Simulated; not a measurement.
# GaAs (F-43m): a volume series of phonon spectra, part 2 of 4

Wanted: mode Grüneisen parameters of GaAs and a free-energy fit over volumes.

Measurements to reproduce:
- volume expansion coefficient 16.2 1e-6/K, heat capacity C_P per formula unit 46.8 J/mol/K and bulk modulus 74.8 GPa near room temperature (given in “High-Throughput Prediction of Finite-Temperature Properties using the Quasi-Harmonic Approximation”, 2016, arXiv:1603.06924)

DFT LDA, scalar-relativistic, plane waves, PAW.

So far. Step 2 (A first coarse run): The start is under -1.9 GPa at this level and looks like an insulator or semiconductor on this mesh. Step 4 (Relaxing to small residual forces and stress): The residual pressure is 0.0036 GPa, small enough for phonons.

### Step 5. Phonons, V/V0 1

The same q-mesh and k-mesh are kept at every volume, so that much of their error can cancel in the differences.

Contents of input.yaml:

```yaml
crystal:
  lattice:
    - [0.0, 2.801574852, 2.801574852]
    - [2.801574852, 0.0, 2.801574852]
    - [2.801574852, 2.801574852, 0.0]
  atoms:
    - { symbol: Ga, position: [0.0, 0.0, 0.0] }
    - { symbol: As, position: [0.25, 0.25, 0.25] }
kpoints:
  mp_grid: { grid: [12, 12, 12] }
hamiltonian:
  xc: lda
scf:
  occupations: { method: fixed }
output:
  eigenvalues: true
phonons:
  method: dfpt
  dielectric: true
  rigid_motions: translations
  qmesh: [4, 4, 4]
  temperatures: { t_max: 1000, t_step: 50 }
  qpath:
    path:
      - [[0.0, 0.0, 0.0], [-0.5, -0.5, 0.0], [-0.375, -0.375, 0.25]]
      - [[-0.375, 0.0, 0.375], [0.0, 0.0, 0.0], [0.0, 0.0, 0.5], [-0.5, -0.25, 0.25], [-0.5, -0.5, 0.0]]
    npoints: 10
```

Started as:

```sh
> dft run input.yaml --threads 4 --pin off --max-ram 16384MiB --backend cpu --events-out ev --progress --plain --runs-dir out
```

Numbers of over 12 decimals in the logs are rounded to 6 here.

Output:

```text
Warning: phonons: the dynamical matrix that this run interpolates holds no multipole term above the dipole-dipole one, and a site of this crystal is no centre of inversion, so its interpolated transverse optical and acoustic branches and sound speeds can stay off near Gamma, and the density of states and the thermodynamics with them. What a run solves at a wave vector of phonons.qpoints, Gamma apart, where the deck admits one, is free of this, and under fd what a larger phonons.supercell samples
[...]
Crystal: 2 atoms, lattice volume = 43.978 Å³
Basis set: ecut = 420 eV, 869 PW (Γ), exchange–correlation on 54×54×54 points (8 copies of the dense FFT grid, shifted against one another)
Bands: 18, of which v1, the nominal top of the filled ones, is band 14 counted from 1 (13 counted from 0)
Symmetry: 24 space group operations
k-points: 280 of 1728 (irreducible under 4 space group operations, time reversal used)
[...]
SCF iter   1: F=—  HF=-8481.300793 eV  |F-HF|=—  |Δ(HF+E_count)|=         —  Δρ=5.19e-3  dr2=7.72e-3  ethr=1.77e-3  ⟨swp⟩=4.8  Hψ=21311  notcnv=0  defer=485
[...]
SCF iter   8: F=-8481.297562 eV  HF=-8481.297562 eV  |F-HF|=7.28e-12  |Δ(HF+E_count)|=  6.91e-11  Δρ=6.72e-8  dr2=1.33e-12  ethr=1.00e-12  ⟨swp⟩=5.5  Hψ=22556  notcnv=0
SCF 1 converged in 8 iterations: F = -8481.297562 eV  dr2 = 1.33e-12
[...]
NSCF: frozen V_eff on 1 k-points
DFPT response loops at Γ: preconditioner auto → none (the input reference at scf.mixing.eps_inf says where Resta's filter doesn't serve); β = 0.50; Broyden in place of MSR1
── the response to a field inside a basis, on 14×14×14 k-points: an SCF that follows is theirs, and a resumed run solves both again ──
Bands: 15, of which v1, the nominal top of the filled ones, is band 14 counted from 1 (13 counted from 0)
k-points: 280
[...]
Eigensolver: Dense (280 Hₖ)
SCF iter   1: F=—  HF=-8481.295808 eV  |F-HF|=—  |Δ(HF+E_count)|=         —  Δρ=1.24e-4  dr2=3.09e-6  ethr=1.00e-1
[...]
SCF iter   4: F=-8481.295805 eV  HF=-8481.295805 eV  |F-HF|=8.82e-9  |Δ(HF+E_count)|=   1.01e-7  Δρ=4.61e-6  dr2=6.34e-9  ethr=1.72e-10
SCF 1 converged in 4 iterations: F = -8481.295805 eV  dr2 = 6.34e-9
[...]
WARN: field response: ε∞ stands inside a basis, on 14×14×14 points; the force constants stand on the 12×12×12 k-mesh, whose period is 9.24 times the interband length at k = (0.0000, 0.0000, 0.0000), direct gap 0.487 eV, under 14: take them and everything formed from them as unconverged, and compare with a denser kpoints.mp_grid
[...]
DFPT response loops at q = (0, 0, 0.25) (fractional): preconditioner auto → Resta (q_TF=auto, 2.531 Å⁻¹)  ε∞=11.1 (no band partly filled); β = 1.00, the filter's whole step (`scf.mixing.beta` (0.50) is not read by the response loops at its default; to damp them type it under 1.00, their step now; it binds the ground state too); Broyden in place of MSR1
[...]
SCF converged after 8 iterations
Free energy (F): -8481.297562 eV
[...]
Internal energy: -8481.297562 eV  (E = F + TS)
E sigma→0 (E₀):  -8481.297562 eV
Fermi energy:    8.239670 eV
[...]
--- Band table (eV; the first three rows and the last of 280) ---
  k-point 0: bands = [... 10 lower, -4.7391, 8.2397, 8.2397, 8.2397, 8.7269, 11.9351, 11.9351, 11.9351]
  k-point 1: bands = [... 10 lower, -4.6541, 6.9865, 8.1204, 8.1204, 9.5858, 12.0890, 12.1103, 12.1103]
  k-point 2: bands = [... 10 lower, -4.4066, 5.4511, 7.8415, 7.8415, 9.8356, 12.4995, 12.4995, 12.9000]
  k-point 279: bands = [... 10 lower, -2.0646, 1.4382, 4.5567, 4.7474, 12.8932, 12.9016, 13.6284, 14.2086]
--- Phonons (Γ-DFPT): 2 representative perturbations + reference, on 280 of 1728 k-points (Σ response iterations 6) ---
  k mesh reduced under 4 symmetry operations, with k and −k counted as one. Each operation leaves every solved perturbation unchanged. A smaller set is not considered because the run solves the response to a homogeneous field
  ASR residual: 6.135e-5 → 0.000e0 eV/Å²; symmetrization residual: 2.857e-6 eV/Å²
  ASR residual per site (eV/Å²): 5.89e-5 6.13e-5
  Γ frequencies (cm⁻¹): 0.00 0.00 0.00 268.71 268.71 268.71
  ε∞ (high-frequency dielectric tensor):
       14.000964     0.000000    -0.000000
        0.000000    14.000964     0.000000
       -0.000000     0.000000    14.000964
  ε⁰ (static dielectric tensor: ions relaxed, cell fixed):
       15.824375     0.000000    -0.000000
        0.000000    15.824375     0.000000
       -0.000000     0.000000    15.824375
  ε⁰ − ε∞ (ionic part):
        1.823411     0.000000    -0.000000
        0.000000     1.823411     0.000000
       -0.000000     0.000000     1.823411
  softest optical mode at Γ: 268.71 cm⁻¹; the repairs (sum rule, projections) moved no ω² at Γ by more than (0.54 cm⁻¹)²
  Born effective charges Z* (e; rows j = field, columns β = displacement):
    site 0:
         2.06145    0.00000   -0.00000
         0.00000    2.06145   -0.00000
        -0.00000    0.00000    2.06145
    site 1:
        -2.06145   -0.00000    0.00000
        -0.00000   -2.06145    0.00000
         0.00000   -0.00000   -2.06145
  Z* charge neutrality: 7.944e-5 e pre-enforcement
  solved inside a basis spanned on kpoints, on 14×14×14 k-points transformed towards the longest dipole: ε∞ is read to err by 4.0e-2, Z* by 1.6e-2 e (field_mesh: kpoints solves on kpoints); Z* is corrected for what the basis lacks
  optical modes at Γ without the LO–TO term, one row a degenerate level:
      ω (cm⁻¹)  modes    IR ((D/Å)²/amu)
        268.71      3             8.1442
  optical modes at Γ + LO–TO along q̂ = [1.0000, 0.0000, 0.0000]:
      ω (cm⁻¹)  modes    IR ((D/Å)²/amu)
        268.71      2             5.4295
        285.67      1             2.7147
  optical modes at Γ + LO–TO along q̂ = [0.0000, 1.0000, 0.0000]:
      ω (cm⁻¹)  modes    IR ((D/Å)²/amu)
        268.71      2             5.4295
        285.67      1             2.7147
  optical modes at Γ + LO–TO along q̂ = [0.0000, 0.0000, 1.0000]:
      ω (cm⁻¹)  modes    IR ((D/Å)²/amu)
        268.71      2             5.4295
        285.67      1             2.7147
--- Phonons (arbitrary-q DFPT): 8 irreducible q on the 4×4×4 mesh ---
  q = [0.0000, 0.0000, 0.0000] (star 1, of the zone-centre solve; hermiticity 5.96e-7, symmetrization 1.93e-13): -0.00 0.00 0.00 268.71 268.71 268.71
  q = [0.0000, 0.0000, 0.2500] (star 8, 2 solved perturbations on 936 of 1728 k-point pairs; hermiticity 4.83e-7, symmetrization 1.00e-12): 50.46 50.46 129.03 262.81 262.81 272.03
[...]
q = [0.0000, 0.2500, 0.2500] (star 6, 4 solved perturbations in 1608 linear systems a pass and spin channel, the states on 510 of 1728 k-point pairs; hermiticity 1.45e-6, symmetrization 5.77e-13): 68.04 68.04 131.61 255.75 255.75 275.95
[...]
sum rule: each row above includes the acoustic sum rule's correction from the zone centre's row sums; it moved no ω² by more than (0.48 cm⁻¹)²
  mesh force constants: q→R imaginary residual 1.90e-18; ASR residual 6.135e-5 → 0.000e0 eV/Å²; symmetrization residual 2.220e-15 eV/Å²
  interpolated dispersion: 63 rows × 6 modes
  density of states and harmonic sums: on the 20×20×20 q-mesh, interpolated from the force constants of a 4×4×4 supercell (with the dipole–dipole term)
  largest difference from the sums on the solved wave vectors: F 1.09e-2 eV, S 1.49e-5 and C_V 4.00e-6 eV/K
  zero-point energy: 0.067443 eV/cell   skipped modes (ω ≤ 0): 3   left out of the sums: 6.25e-5 of the cell's modes: C_V's classical limit lies that fraction below 3 k_B per atom; for a crystal, a wire or a layer, F and S can be off by more, and a phonons.interpolated_qmesh denser along its periods is the remedy for the sampling
```

Wall time 3.3 min (4 threads of AMD EPYC 9R14 (Zen 4), shared host); peak memory 3.6 GiB; 12 min of CPU time.

Numbers from this step:

| Item | Value |
| --- | --- |
| Γ frequencies | 0, 0, 0, 268.7, 268.7, 268.7 cm⁻¹ (negative: imaginary) |
| lowest frequency on the path | 0 cm⁻¹ |
| zero-point energy | 0.06744 eV/cell |
| point group | -43m |
| highest frequency | 285.7 cm⁻¹ |
| Debye temperature from the second moment | 369 K |

LO-TO term included. Phonon branches along the path, in cm⁻¹:

```
    point  branch 1  branch 2  branch 3  branch 4  branch 5  branch 6
        Γ         0         0         0       269       269       286
        X        75        75       221       236       254       254
        U        81       102       200       214       253       266
jump to K        81       102       200       214       253       266
        Γ         0         0         0       269       269       286
        L        59        59       206       237       262       262
        W        97       108       197       203       254       265
        X        75        75       221       236       254       254
```

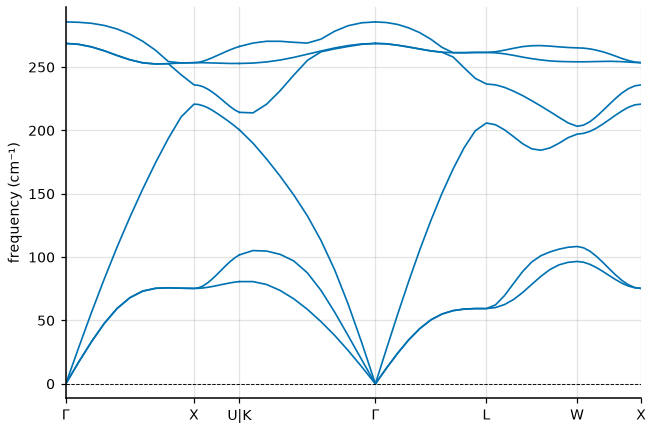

Phonon branches along the path.

Tetrahedra on 20 20 20, mean over bins of 5 cm⁻¹. Phonon density of states against wavenumber; read off at these points:

```
wavenumber (cm⁻¹)  phonon density of states (1/cm⁻¹/cell)
                2                                  1.0e-5
               18                                  5.5e-4
               38                                  0.0033
               52                                 0.00942
               68                                  0.0337
               78                                  0.0591
               88                                  0.0384
              102                                  0.0403
              118                                 0.00262
              138                                 0.00454
              152                                 0.00702
              172                                  0.0135
              182                                  0.0258
              188                                  0.0245
              202                                 0.00638
              222                                  0.0192
              238                                  0.0205
              252                                  0.0848
              258                                   0.119
              268                                   0.123
              272                                  0.0140
              288                                  1.7e-4
```

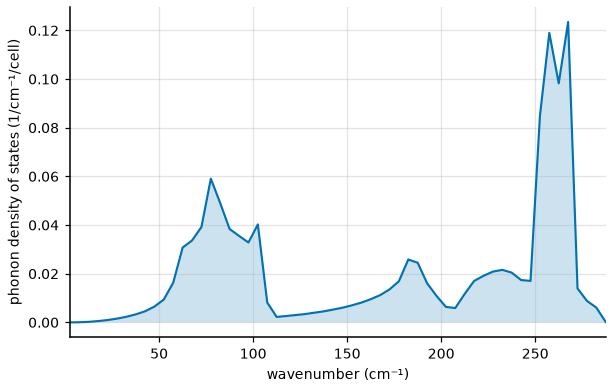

Phonon density of states against wavenumber.

Harmonic. Thermo, by row:

```
T (K)  F_vib (meV/atom)  S (J/mol-atom/K)  C_V (J/mol-atom/K)
    0             33.72                 0                   0
   50             33.13             3.684               6.829
  100             29.36             10.96               14.61
  150             21.85             17.83               19.04
  200             11.06             23.65               21.27
  250             -2.49             28.53               22.47
  300            -18.39              32.7               23.18
  350            -36.29             36.31               23.62
  400            -55.94             39.48               23.92
  450            -77.15             42.31               24.13
  500            -99.75             44.86               24.28
  550            -123.6             47.18               24.39
  600            -148.6             49.31               24.48
  650            -174.7             51.27               24.55
  700            -201.7             53.09                24.6
  750            -229.7             54.79               24.64
  800            -258.5             56.38               24.68
  850            -288.1             57.88               24.71
  900            -318.5             59.29               24.73
  950            -349.6             60.63               24.75
 1000            -381.3              61.9               24.77
```

The modes has structure finer than the step of the table below, so its rows give means over 20 cm⁻¹, whole bins alone (the curve runs from -10 to 304 cm⁻¹). Peaks (cm⁻¹: height): As 76.9: 0.0256, 185.4: 0.0167, 256.5: 0.0666, 266.4: 0.0692; Ga 76.9: 0.0307, 185.4: 0.0134, 232.8: 0.0156, 256.5: 0.0598.

Phonopy on the run's constants, 17x17x17 mesh, Gaussian sigma 2.2 cm⁻¹. Modes against wavenumber; means over each step; values in 1/cm⁻¹/cell:

```
wavenumber (cm⁻¹)       As       Ga
                0   1.8e-5   1.6e-5
               20   4.6e-4   4.3e-4
               40  0.00216  0.00213
               60   0.0109   0.0117
               80   0.0207   0.0252
              100   0.0125   0.0168
              120  0.00160  0.00150
              140  0.00258  0.00236
              160  0.00475  0.00429
              180   0.0108  0.00887
              200  0.00653  0.00390
              220  0.00700  0.00978
              240  0.00932   0.0111
              260   0.0549   0.0467
              280  0.00569  0.00526
```

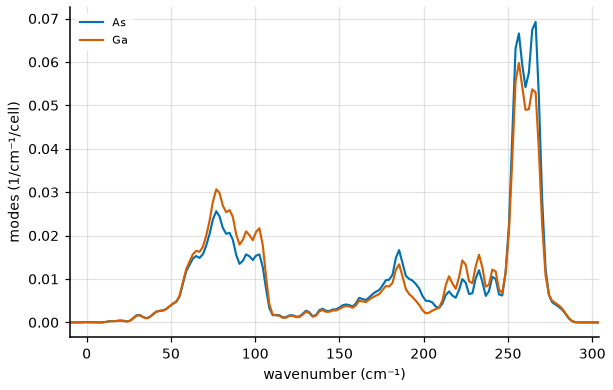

Modes against wavenumber.

Born charge (rows field, columns displacement) (e), principal values of the symmetric part by kind of site:

```
atom  atoms with these values    low  middle   high   mean
 Ga1                        1   2.06    2.06   2.06   2.06
 As2                        1  -2.06   -2.06  -2.06  -2.06
```

In full for Ga1:

```
2.06 0.00 0.00
0.00 2.06 0.00
0.00 0.00 2.06
```

ε∞:

```
14.00  0.00  0.00
 0.00 14.00  0.00
 0.00  0.00 14.00
```

No LO-TO term. The modes at Γ (shares of kinetic energy by element, %):

```
mode  frequency (cm⁻¹)  symmetry  Ga %  As %
   1               0.0        T2    48    52
   2               0.0        T2    48    52
   3               0.0        T2    48    52
   4             268.7        T2    52    48
   5             268.7        T2    52    48
   6             268.7        T2    52    48
```

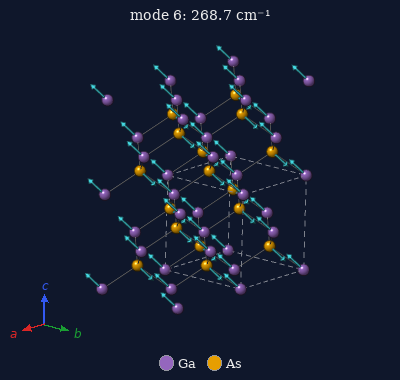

Displacement patterns of mode 6 at Γ; arrows are exaggerated. Bonds to atoms that aren't drawn are left out. 2×1×2 conventional cells are drawn. Some periodic images of atoms are drawn too.

No mode is imaginary beyond numerical noise at the solved wavevectors.

### Step 6. Single point at a scaled cell, V/V0 1.015

Symmetry fixes every atom, so a single point at the scaled cell gives the energy and pressure of this member.

The cell differs from the one that the last finished run ended in (a 3.962 → 3.982 Å, b 3.962 → 3.982 Å, c 3.962 → 3.982 Å).

input.yaml, the sections that differ from step 5:

```yaml
crystal:
  lattice:
    - [0.0, 2.8155132648, 2.8155132648]
    - [2.8155132648, 0.0, 2.8155132648]
    - [2.8155132648, 2.8155132648, 0.0]
  atoms:
    - { symbol: Ga, position: [0.0, 0.0, 0.0] }
    - { symbol: As, position: [0.25, 0.25, 0.25] }
output:
  forces: true
  stress: true
  eigenvalues: true
# kpoints, hamiltonian, scf: as in step 5
# phonons: removed
```

Output:

```text
[...]
Crystal: 2 atoms, lattice volume = 44.638 Å³
Basis set: ecut = 420 eV, 893 PW (Γ)
Bands: 18, of which v1, the nominal top of the filled ones, is band 14 counted from 1 (13 counted from 0)
Symmetry: 24 space group operations
[...]
k-points: 72 of 1728 (time reversal used)
[...]
SCF iter   1: F=—  HF=-8481.298646 eV  |F-HF|=—  |Δ(HF+E_count)|=         —  Δρ=5.20e-3  dr2=8.08e-3  ethr=1.77e-3  ⟨swp⟩=4.8  Hψ=5421  notcnv=0  defer=119
[...]
SCF iter   6: F=-8481.295345 eV  HF=-8481.295345 eV  |F-HF|=2.98e-9  |Δ(HF+E_count)|=   1.22e-8  Δρ=3.93e-6  dr2=3.56e-9  ethr=3.15e-10  ⟨swp⟩=4.5  Hψ=6156  notcnv=0
SCF 1 converged in 6 iterations: F = -8481.295345 eV  dr2 = 3.56e-9
[...]
SCF converged after 6 iterations
Free energy (F): -8481.295345 eV
[...]
Internal energy: -8481.295345 eV  (E = F + TS)
E sigma→0 (E₀):  -8481.295345 eV
Fermi energy:    8.033508 eV
[...]
--- Stress (GPa, compression-positive) ---
       -1.064928      -0.000000      -0.000000
        0.000000      -1.064928       0.000000
       -0.000000       0.000000      -1.064928
  P = ⅓ Tr σ = -1.0649 GPa (-10.649 kbar)
--- Band table (eV; the first three rows and the last of 72) ---
  k-point 0: bands = [... 10 lower, -4.8360, 8.0335, 8.0335, 8.0335, 8.4084, 11.7251, 11.7251, 11.7251]
  k-point 1: bands = [... 10 lower, -4.7529, 6.7607, 7.9171, 7.9171, 9.3004, 11.8685, 11.8967, 11.8967]
  k-point 2: bands = [... 10 lower, -4.5109, 5.2494, 7.6444, 7.6444, 9.5683, 12.2795, 12.2795, 12.6453]
  k-point 71: bands = [... 10 lower, -2.2323, 1.2963, 4.4220, 4.6125, 12.6252, 12.6782, 13.3735, 13.9954]
```

Elapsed: 1.8 s, on 4 threads; peak memory 0.45 GiB.

Numbers from this step:

```
pressure          : -1.065 GPa
gap on the k-mesh : 0.3749 eV
volume per atom   : 22.32 Å³
```

At this level the gap is 0.37 eV on the k-mesh of the self-consistent run, which can miss the band edges.

### Step 7. Phonons, V/V0 1.015

The same q-mesh and k-mesh are kept at every volume, so that much of their error can cancel in the differences.

input.yaml, the sections that differ from step 6:

```yaml
output:
  eigenvalues: true
phonons:
  method: dfpt
  dielectric: true
  rigid_motions: translations
  qmesh: [4, 4, 4]
  temperatures: { t_max: 1000, t_step: 50 }
  qpath:
    path:
      - [[0.0, 0.0, 0.0], [-0.5, -0.5, 0.0], [-0.375, -0.375, 0.25]]
      - [[-0.375, 0.0, 0.375], [0.0, 0.0, 0.0], [0.0, 0.0, 0.5], [-0.5, -0.25, 0.25], [-0.5, -0.5, 0.0]]
    npoints: 10
# crystal, kpoints, hamiltonian, scf: as in step 6
```

Output:

```text
[...]
Crystal: 2 atoms, lattice volume = 44.638 Å³
Basis set: ecut = 420 eV, 893 PW (Γ), exchange–correlation on 54×54×54 points (8 copies of the dense FFT grid, shifted against one another)
Bands: 18, of which v1, the nominal top of the filled ones, is band 14 counted from 1 (13 counted from 0)
Symmetry: 24 space group operations
[...]
optical modes at Γ + LO–TO along q̂ = [0.0000, 1.0000, 0.0000]:
      ω (cm⁻¹)  modes    IR ((D/Å)²/amu)
        263.84      2             5.5826
        280.71      1             2.7913
  optical modes at Γ + LO–TO along q̂ = [0.0000, 0.0000, 1.0000]:
      ω (cm⁻¹)  modes    IR ((D/Å)²/amu)
        263.84      2             5.5826
        280.71      1             2.7913
--- Phonons (arbitrary-q DFPT): 8 irreducible q on the 4×4×4 mesh ---
[...]
interpolated dispersion: 63 rows × 6 modes
[...]
[key lines of the parts left out:]
SCF converged after 7 iterations
Free energy (F): -8481.295345 eV
Fermi energy:    8.033510 eV
```

The job ended after 3.3 min (4 threads; peak memory 3.7 GiB; 12 min of CPU time).

LO-TO term included. Phonon branches along the path, in cm⁻¹:

```
    point  branch 1  branch 2  branch 3  branch 4  branch 5  branch 6
        Γ         0         0         0       264       264       281
        X        77        77       217       232       247       247
        U        82       102       197       210       247       260
jump to K        82       102       197       210       247       260
        Γ         0         0         0       264       264       281
        L        60        60       204       231       256       256
        W        97       108       193       200       248       259
        X        77        77       217       232       247       247
```

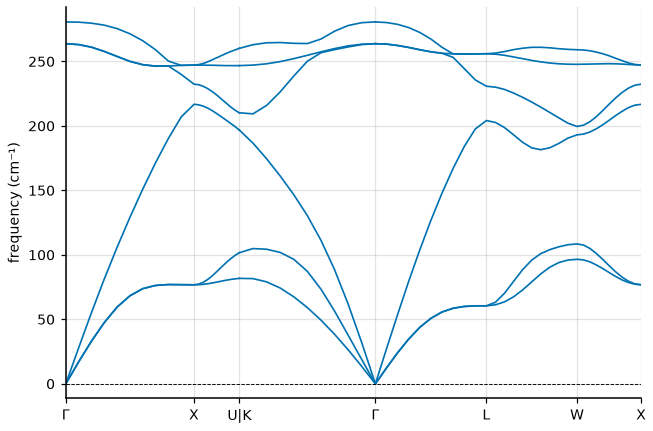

Phonon branches along the path.

No mode is imaginary beyond numerical noise at the solved wavevectors. The highest zone-centre mode (no LO–TO term) moved by -1.8 % for a volume change of +1.5 %.

[end of part 2 of 4]

[Logs are printed without paths, hosts, clocks, repeated set-up lines and the standing remarks that a program may print on its own settings, such as how far it seeks lower states.]

[Hosts, paths, dates, database ids (printed as entryN), source tags and the programs' standing remarks are cut or masked in the printed files.]

[A step with changed settings may run another functional than the one named; its input shows which.]

[Of the runs on displaced cells, only some may be shown.]
